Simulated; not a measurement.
# MnZn₃: single-point calculation

The run: single-point calculation of MnZn₃ (4 atoms in the cell). Method and program: DFT, PBEsol, plane waves, PAW, spin-polarised.

The structure derives from an entry of the Crystallography Open Database. Figures and captions count atoms from 1; the log counts them from 0 in places.

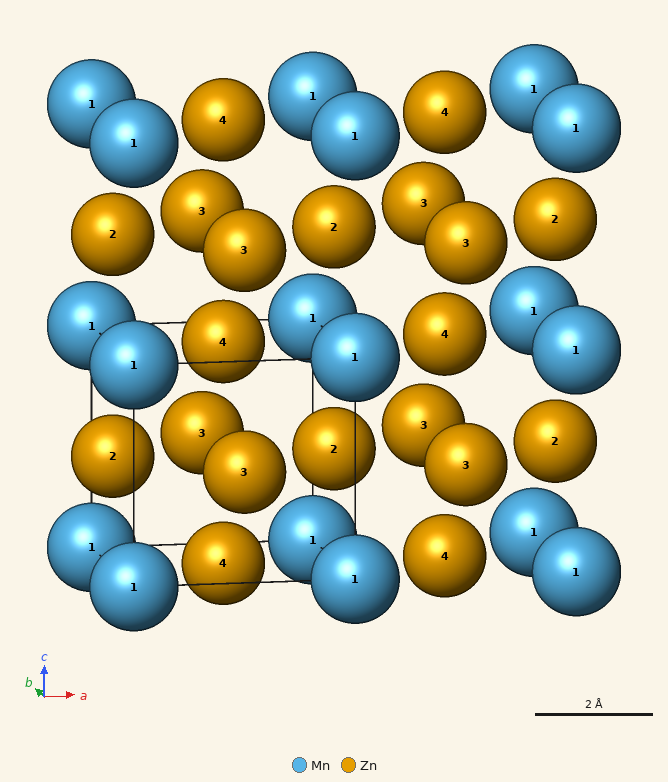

The structure as given in the input (spheres-only view of the cell of the calculation, repeated 2 × 1 × 2, seen slightly off an axis; atoms are numbered from 1 in the order of the input).

Input
```yaml
crystal:
  lattice:
    - [3.8600009844, 0.0, 0.0]
    - [0.0, 3.8600009844, 0.0]
    - [0.0, 0.0, 3.8600009844]
  atoms:
    - { symbol: Mn, position: [0.0, 0.0, 0.0], spin: 3.5 }
    - { symbol: Zn, position: [0.0, 0.5, 0.5] }
    - { symbol: Zn, position: [0.5, 0.0, 0.5] }
    - { symbol: Zn, position: [0.5, 0.5, 0.0] }
basis:
  ecutwfc: 420
  ecutrho_ratio: 4
  precision: f64
kpoints:
  mp_grid: { grid: [10, 10, 10] }
hamiltonian:
  xc: pbesol
scf:
  occupations: { method: gaussian, width: 0.05 }
  eigensolver: { kind: davidson }
output:
  forces: true
  stress: true
magnetization:
  spin_polarized: true
```

Launch command:
```bash
dft run input.yaml --threads 4 --pin off --max-ram 9216MiB --backend cpu --events-out ev --progress --plain --runs-dir out
```

The program's output
```
Engine: dft, x86_64-unknown-linux-gnu
Pseudopotentials: kind: paw
Pseudopotential: Mn, paw, valence charge 15, recommended cutoff 420 eV (normal), Mn.paw
Pseudopotential: Zn, paw, valence charge 12, recommended cutoff 420 eV (normal), Zn.paw
Functional definition: PBEsol
  exchange = pbesol_x
  correlation = pbesol_c
Crystal: 4 atoms, lattice volume = 57.513 Å³
Basis set: ecut = 420 eV, 1141 PW (Γ), exchange–correlation on 54×54×54 points (8 copies of the dense FFT grid, shifted against one another)
Bands: 33, of which v1, the nominal top of the filled ones, is band 26 counted from 1 (25 counted from 0)
Symmetry: 48 space group operations
Space group: Pm-3m (ITA 221), of the structure as read, at distance tolerance 3.9e-5 Å
Magnetic group: BNS 221.92 (UNI 1594), of the structure as read, at distance tolerance 3.9e-5 Å
k-points: 56 of 1000
Non-local potential: Mn, projectors of the file, l = 0: 3, l = 1: 2, l = 2: 3, l = 3: 1
Non-local potential: Zn, projectors of the file, l = 0: 2, l = 1: 2, l = 2: 3, l = 3: 1
PAW form: soft (Blöchl's): semilocal exchange-correlation on the pseudo side does not see the compensation charge
PAW frozen core: Mn, regenerated for the run's functional, and the local potential with it (the file was generated under x = pbe(κ = 0.804, μ = 0.2195149727645171), c = pbe(β = 0.06672455060314922))
PAW frozen core: Zn, regenerated for the run's functional, and the local potential with it (the file was generated under x = pbe(κ = 0.804, μ = 0.2195149727645171), c = pbe(β = 0.06672455060314922))
PAW one-centre angular grid: Mn, 590 points (default); XC on 64 Gauss nodes
PAW one-centre angular grid: Zn, 590 points (default); XC on 64 Gauss nodes
Initial density: superposition of atomic densities (chi_scale 0.1, normalization cell)
Starting moments: Σ|m| = 3.5 μB on 1 of 4 sites
Initial wavefunctions: pseudopotential atomic-orbital guess
Functional: x = pbesol(κ = 0.804, μ = 0.12345679012345678), c = pbesol(β = 0.046)
iter 1 solved again at ethr=6.05e-3 eV; its pass at ethr=1.00e-1 eV (dr2=3.09e0 eV) is discarded
SCF iter   1: F=—  HF=-13711.362745 eV  |F-HF|=—  |Δ(HF+E_count)|=         —  Δρ=3.78e-2 (↑3.50e-2 ↓3.78e-2)  dr2=3.03e0  dr2_m=2.91e-2  M=2.987 μB ∫|m|=3.527 μB  β_m=0.30  ethr=6.05e-3  ⟨swp⟩=3.1  Hψ=18698  notcnv=0
Mixer restart at iter 1: flushing history
preconditioner: auto → Kerker (q_TF=auto, 2.674 Å⁻¹)  [metal: Δε(μ)=0.011 eV  Ē_g=9.220 eV  σ=0.050 eV  W_gap=0.12  n_scr=18 (ndim 8)  ℏωp=32.1 eV  f_vac=0.000  D(μ)=3.05/eV (n_scr^D=26)]
spin=Collinear: Kerker preconditioning applied to the charge; magnetization (m = ρ↑ − ρ↓) channel mixes plain (no charge-response kernel on spin).
SCF iter   2: F=—  HF=-13711.187258 eV  |F-HF|=—  |Δ(HF+E_count)|=   1.75e-1  Δρ=2.11e-2 (↑1.89e-2 ↓2.11e-2)  dr2=1.31e0  dr2_m=1.49e-2  M=2.962 μB ∫|m|=3.544 μB  β_m=0.43  ethr=5.95e-3  ⟨swp⟩=2.1  Hψ=7405  notcnv=0  defer=1
SCF iter   3: F=—  HF=-13711.368678 eV  |F-HF|=—  |Δ(HF+E_count)|=   1.81e-1  Δρ=1.40e-2 (↑9.12e-3 ↓1.40e-2)  dr2=4.88e-1  dr2_m=2.20e-2  M=2.792 μB ∫|m|=3.496 μB  β_m=0.57  ethr=2.57e-3  ⟨swp⟩=3.2  Hψ=8318  notcnv=0  defer=14
SCF iter   4: F=—  HF=-13711.375331 eV  |F-HF|=—  |Δ(HF+E_count)|=   6.65e-3  Δρ=7.98e-3 (↑7.98e-3 ↓6.92e-3)  dr2=9.76e-2  dr2_m=1.66e-2  M=2.655 μB ∫|m|=3.423 μB  β_m=0.78  ethr=9.57e-4  ⟨swp⟩=4.2  Hψ=9100  notcnv=0  defer=21
iter 5 solved again at ethr=1.77e-5 eV; its pass at ethr=1.91e-4 eV (dr2=9.02e-3 eV) is discarded
SCF iter   5: F=—  HF=-13711.351007 eV  |F-HF|=—  |Δ(HF+E_count)|=   2.43e-2  Δρ=6.28e-3 (↑6.28e-3 ↓3.39e-3)  dr2=9.51e-3  dr2_m=1.06e-2  M=2.704 μB ∫|m|=3.475 μB  β_m=0.66  ethr=1.77e-5  ⟨swp⟩=3.1  Hψ=16447  notcnv=0  defer=16
SCF iter   6: F=—  HF=-13711.344731 eV  |F-HF|=—  |Δ(HF+E_count)|=   6.28e-3  Δρ=3.56e-3 (↑1.57e-3 ↓3.56e-3)  dr2=9.16e-3  dr2_m=1.11e-3  M=2.696 μB ∫|m|=3.467 μB  β_m=0.83  ethr=1.77e-5  ⟨swp⟩=4.1  Hψ=8950  notcnv=0  defer=7
SCF iter   7: F=—  HF=-13711.352383 eV  |F-HF|=—  |Δ(HF+E_count)|=   7.65e-3  Δρ=4.42e-3 (↑4.42e-3 ↓1.29e-3)  dr2=1.73e-2  dr2_m=1.50e-3  M=2.776 μB ∫|m|=3.536 μB  β_m=0.77  ethr=1.77e-5  ⟨swp⟩=4.6  Hψ=10658  notcnv=0  defer=5
SCF iter   8: F=—  HF=-13711.352297 eV  |F-HF|=—  |Δ(HF+E_count)|=   8.63e-5  Δρ=2.48e-3 (↑2.48e-3 ↓7.40e-4)  dr2=5.33e-3  dr2_m=4.82e-4  M=2.765 μB ∫|m|=3.530 μB  β_m=0.89  ethr=1.77e-5  ⟨swp⟩=3.1  Hψ=7786  notcnv=0  defer=2
SCF iter   9: F=—  HF=-13711.351916 eV  |F-HF|=—  |Δ(HF+E_count)|=   3.81e-4  Δρ=5.55e-4 (↑5.55e-4 ↓1.87e-4)  dr2=1.75e-4  dr2_m=4.34e-5  M=2.757 μB ∫|m|=3.524 μB  β_m=0.91  ethr=1.05e-5  ⟨swp⟩=3.4  Hψ=8080  notcnv=0  defer=3
SCF iter  10: F=—  HF=-13711.351897 eV  |F-HF|=—  |Δ(HF+E_count)|=   1.89e-5  Δρ=1.08e-4 (↑1.08e-4 ↓1.03e-4)  dr2=1.40e-5  dr2_m=2.87e-7  M=2.756 μB ∫|m|=3.523 μB  β_m=0.72  ethr=3.44e-7  ⟨swp⟩=4.0  Hψ=8064  notcnv=0  defer=1
SCF iter  11: F=—  HF=-13711.351895 eV  |F-HF|=—  |Δ(HF+E_count)|=   2.09e-6  Δρ=2.33e-5 (↑2.01e-5 ↓2.33e-5)  dr2=1.08e-7  dr2_m=1.62e-7  M=2.756 μB ∫|m|=3.524 μB  β_m=0.75  ethr=2.75e-8  ⟨swp⟩=4.0  Hψ=9117  notcnv=0  defer=1
SCF iter  12: F=—  HF=-13711.351895 eV  |F-HF|=—  |Δ(HF+E_count)|=   4.37e-8  Δρ=7.20e-6 (↑7.20e-6 ↓6.60e-6)  dr2=7.34e-8  dr2_m=6.19e-9  M=2.756 μB ∫|m|=3.524 μB  β_m=0.88  ethr=2.12e-10  ⟨swp⟩=4.0  Hψ=10728  notcnv=0  defer=1
SCF iter  13: F=-13711.351895 eV  HF=-13711.351895 eV  |F-HF|=4.19e-9  |Δ(HF+E_count)|=   1.00e-8  Δρ=1.87e-6 (↑1.34e-6 ↓1.87e-6)  dr2=5.84e-9  dr2_m=3.10e-10  M=2.757 μB ∫|m|=3.524 μB  ethr=1.44e-10  ⟨swp⟩=3.8  Hψ=7315  notcnv=0  defer=1
SCF 1 converged in 13 iterations: F = -13711.351895 eV  dr2 = 5.84e-9
  Residual-converged pass: ⟨swp⟩=2.7  Hψ=7175  notcnv=0  max |occ|·‖R‖ = 6.6e-6 eV (tolerance 6.7e-6 eV)  dr2=5.81e-9  dr2_m=4.07e-10  dr2_onsite=1.40e-9  max |Δocc| = 1.4e-10
  greatest PAW one-centre occupation: 1.002 electrons in one spin orbital (limit 2), on the Mn atom at site 0 (counted from 0), in its partial waves of l = 1
```

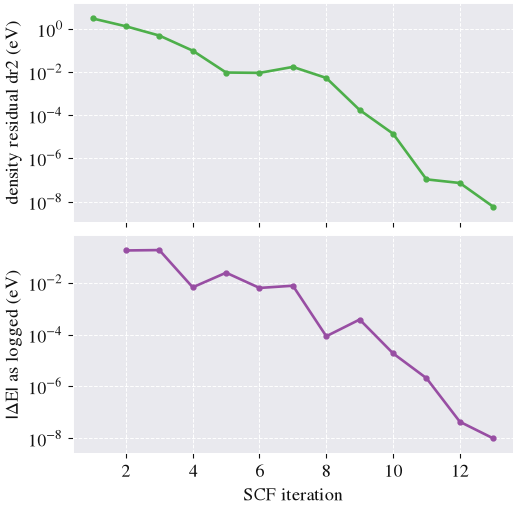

Convergence of the self-consistent field: density residual dr2 and size of the energy change against the SCF iteration. The residual falls almost steadily, with no more than small rises.

```
SCF converged after 13 iterations
Magnetization: 2.7565 μB (26.8783 up, 24.1217 down)
Absolute magnetization: 3.5185 μB (∫|ρ↑−ρ↓|, with the PAW one-centre terms)
Spin contamination: 0.2757 ħ² per cell (⟨S²⟩ above its minimum at these occupations)
Per-site moments (μB) at R_I (Å): [(3.023557424371801, 1.1258910594755953), (-0.07364962129715967, 1.1258910594755953), (-0.07364962129715917, 1.1258910594755953), (-0.07364962129715928, 1.1258910594755953)]
Free energy (F): -13711.351895 eV
Harris-Foulkes:  -13711.351895 eV  (|F-HF|=4.19e-9)
Internal energy: -13711.348647 eV  (E = F + TS)
E sigma→0 (E₀):  -13711.350271 eV
Entropy (-TS):   -0.003248 eV (-0.812 meV/atom)
Fermi energy:    12.110965 eV
--- Per-component energies (eV) ---
  E_band       = -75.692639
  E_kinetic    = 697.906929
  E_local      = -6416.483159  (includes V_loc(G=0)·N_el)
  E_nonlocal   = 2080.963388
  E_hartree    = 2669.598193
  E_xc         = -521.328884
  E_vxc        = -304.307670  (∫ρ·V_xc dr)
  E_paw        = -6635.329340  (= ΣΔE_a)
  E_vpaw       = -1472.966618  (= ΣTr[D̂ρ^β])
  E_aug_tail   = -0.001038  (compensation charges beyond the density's cutoff)
  E_ewald      = -5589.236451
  E_core_change = 2.561715  (= ΣΔE_core)
  E_smearing   = -0.003248  (= −TS)
  E_closure    = -0.000000  (closes the sum)
  Σ components = -13711.351895   (vs F -13711.351895, Δ=0.00e0)
--- Forces (eV/Å), atoms counted from 1 ---
  atom   1  Mn    -0.00000000     0.00000000     0.00000000
  atom   2  Zn     0.00000000     0.00000000    -0.00000000
  atom   3  Zn     0.00000000    -0.00000000    -0.00000000
  atom   4  Zn     0.00000000     0.00000000     0.00000000
  max |Σ_I F_I| component: 8.40e-29 eV/Å
--- Stress (GPa, compression-positive) ---
       -8.840048       0.000000       0.000000
       -0.000000      -8.840048       0.000000
        0.000000       0.000000      -8.840048
  P = ⅓ Tr σ = -8.8400 GPa (-88.400 kbar)
```

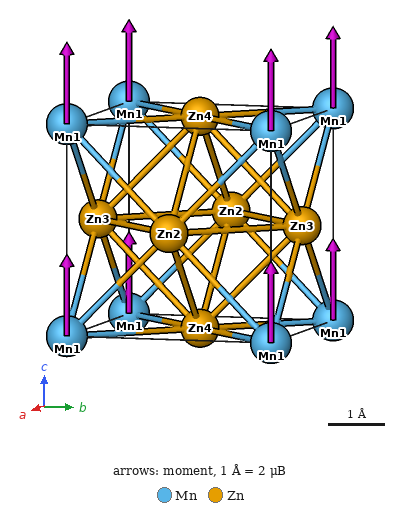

Magnetic moments of the sites as pink arrows (ball-and-stick view of the cell of the calculation, seen slightly off an axis; atoms are numbered from 1 in the order of the input); small moments hardly show. The run is collinear, so the axis drawn is arbitrary. Site moments: Mn1 (3.02 μB); all 3 Zn atoms (−0.07 μB). They are counted near the atoms and needn't add up to the moment of the cell.

Key numbers

| quantity | value |
| --- | --- |
| outcome | converged |
| space group (tolerance 0.01 Å) | Pm-3m (221) |
| electrons treated | 51 |
| free energy | −13711.3519 eV |
| Fermi energy | 12.111 eV |
| net moment of the cell | 2.76 μB |
| integrated absolute moment | 3.52 μB |
| pressure | −8.84 GPa |
| largest force (length of the vector) | under 0.001 eV/Å |
| hardware | 4 threads of AMD EPYC (Zen 5), 32 GiB of memory available, shared host |
| wall time | 2.6 s (CPU time 9 s) |
| peak memory | 0.52 GiB |

Settings chosen away from the usual ones: scf.eigensolver.kind = "davidson", basis.precision = "f64". The cell is under a tension of 8.8 GPa at this level, so it is not at its equilibrium volume.
